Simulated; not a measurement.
System: Sr₂SiS₄, space group P2_1/m (No. 11).

The given structure:
```yaml
crystal:
  lattice:
    - [6.60220, 0.00000, -0.00180]
    - [0.00000, 6.65935, 0.00000]
    - [-2.58234, 0.00000, 7.84512]
  atoms:
    - { symbol: Sr, position: [0.28383, 0.75000, 0.95176] }
    - { symbol: Sr, position: [0.71617, 0.25000, 0.04824] }
    - { symbol: Sr, position: [0.22508, 0.75000, 0.42941] }
    - { symbol: Sr, position: [0.77492, 0.25000, 0.57059] }
    - { symbol: Si, position: [0.72115, 0.75000, 0.79675] }
    - { symbol: Si, position: [0.27885, 0.25000, 0.20325] }
    - { symbol: S, position: [0.88653, 0.75000, 0.06189] }
    - { symbol: S, position: [0.11347, 0.25000, 0.93811] }
    - { symbol: S, position: [0.91724, 0.75000, 0.63554] }
    - { symbol: S, position: [0.08276, 0.25000, 0.36446] }
    - { symbol: S, position: [0.51011, 0.50164, 0.73711] }
    - { symbol: S, position: [0.48989, 0.00164, 0.26289] }
    - { symbol: S, position: [0.48989, 0.49836, 0.26289] }
    - { symbol: S, position: [0.51011, 0.99836, 0.73711] }
```

Computed with an electronic-structure code: Born effective charges by linear response at the zone centre, in units of the proton charge, Cartesian axes of the given cell; DFT, r2SCAN, plane waves, PAW. Level: r2SCAN, no spin polarisation.

```tsv
setting	value
periodic directions	3
potentials	PAW
wave cutoff	500 eV
k mesh	4×4×4
```

Describe the result: the mean Born effective charge of each atom. The cases: Sr 1; Sr 2; Sr 3; Sr 4; Si 1; Si 2; S 1; S 2; S 3; S 4; S 5; S 6; S 7; S 8.

Sr 3 and Sr 4 share the largest size, 2.70 e, and the charges add up to 0.00 e. S 1 and S 2 are equally anisotropic; for S 1: its diagonal components run from −2.59 to −1.50 e. The Born charge xx, in e, is 2.654 for Sr 1, 2.654 for Sr 2, 2.450 for Sr 3, 2.450 for Sr 4, 2.599 for Si 1, 2.599 for Si 2, −1.702 for S 1, −1.702 for S 2, −2.546 for S 3, −2.546 for S 4, −1.727 for S 5, −1.727 for S 6, −1.727 for S 7 and −1.727 for S 8. The Born charge zz, in e, is 2.078 for Sr 1, 2.078 for Sr 2, 3.135 for Sr 3, 3.135 for Sr 4, 2.633 for Si 1, 2.633 for Si 2, −2.587 for S 1, −2.587 for S 2, −1.971 for S 3, −1.971 for S 4, −1.644 for S 5, −1.644 for S 6, −1.644 for S 7 and −1.644 for S 8.

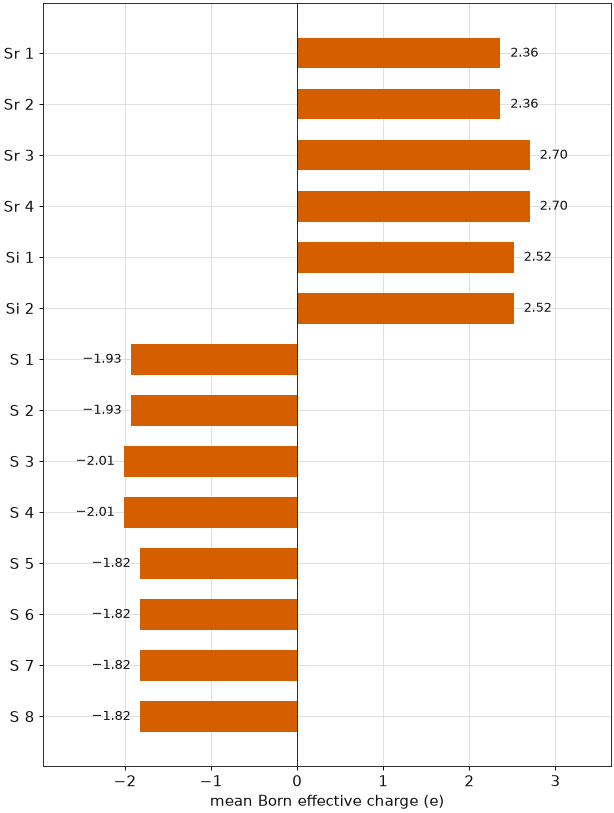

Keep in mind: empty bands loosely converged; reference bands not vouched for.

Timing: the run behind this (14 atoms in its input) took 1.9 min on one NVIDIA H100 GPU, with 2 threads of AMD EPYC 7R13 (Zen 3). The host was shared, so the time is rough. The program was a development build.
